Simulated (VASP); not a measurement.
# Density of states of Cu₂O

Cuprite (Cu₂O) (space group Pn3̄m, No. 224); a = 4.233 Å. A PBEsol calculation by VASP (8 × 8 × 8 k-points). The cell was relaxed with PBEsol. Zero is the top of the valence band.

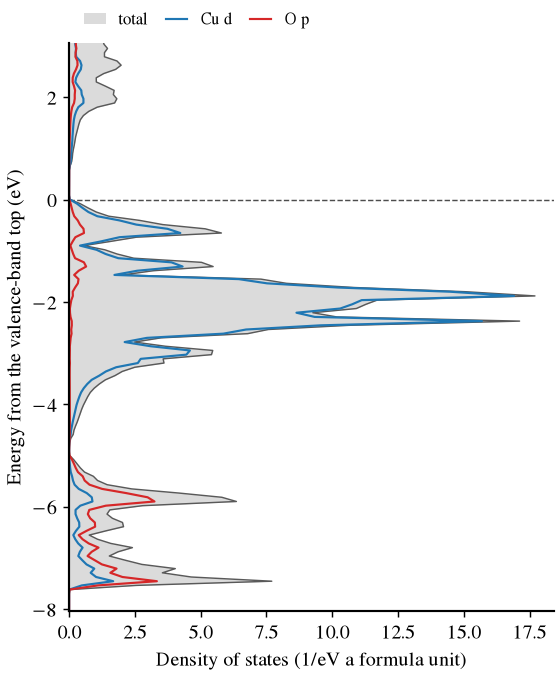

## Questions

1. How wide is the gap?
2. What is the uppermost eV of filled states made of?
3. What makes up the first eV above the gap?

## Answers

1. 0.55 eV.
2. Mostly Cu d (about 75 %).
3. Mainly Cu d (about 50 %).

PBEsol as a rule gives too small a gap, so the measured one is probably larger. The curves by orbital and the shares of the total count only what lies inside spheres round the atoms; the rest lies between them.

Measured cost: 13 s on 4 MPI ranks of Intel Xeon 6975P-C (Granite Rapids), shared host (VASP, SCF and DOS, PBEsol, Cu2O, 6 atoms, k-mesh 8×8×8, cutoff 520 eV).
